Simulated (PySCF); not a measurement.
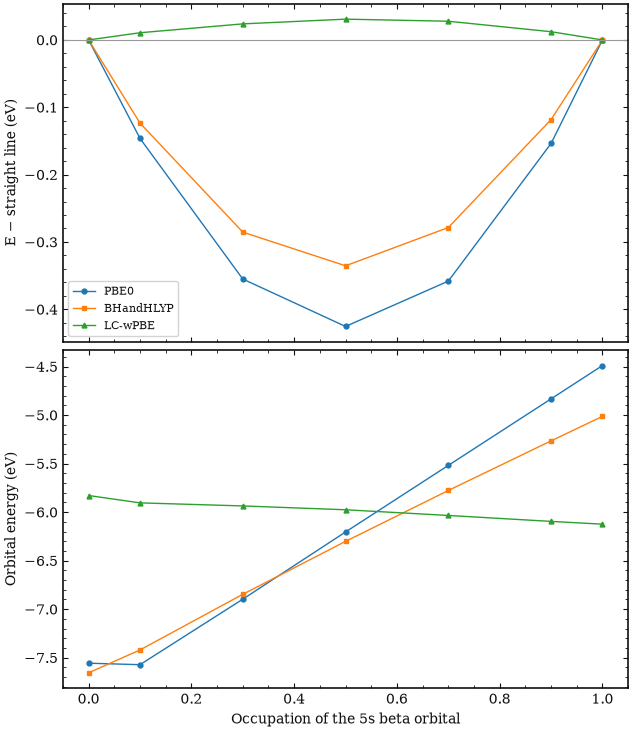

One 5s beta orbital of neutral zirconium ([Kr] 4d² 5s²) is emptied in steps. The plot gives the energy less the straight line between the integer ends; the lower panel gives the orbital energy. PySCF, jorge-DZP-DKH, spin-free X2C-1e, unrestricted single determinants, no spin-orbit coupling.

Describe the curvature of each method.

PBE0: convex (delocalisation error), largest departure −0.43 eV, removal energy 6.198 eV, orbital energy from −4.49 eV when full to −7.56 eV when empty; BHandHLYP: convex (delocalisation error), largest departure −0.34 eV, removal energy 6.322 eV, orbital energy from −5.01 eV when full to −7.66 eV when empty; LC-wPBE: concave (localisation error), largest departure 0.031 eV, removal energy 5.989 eV, orbital energy from −6.12 eV when full to −5.83 eV when empty. The measured removal energy is 6.634 eV. The exact energy is a straight line between whole electron numbers.

Cost: 3 timed runs behind this took 6.3 to 8.1 s of wall time each, on one thread of Arm Neoverse V2. The hosts were shared with other jobs, which can slow a run.
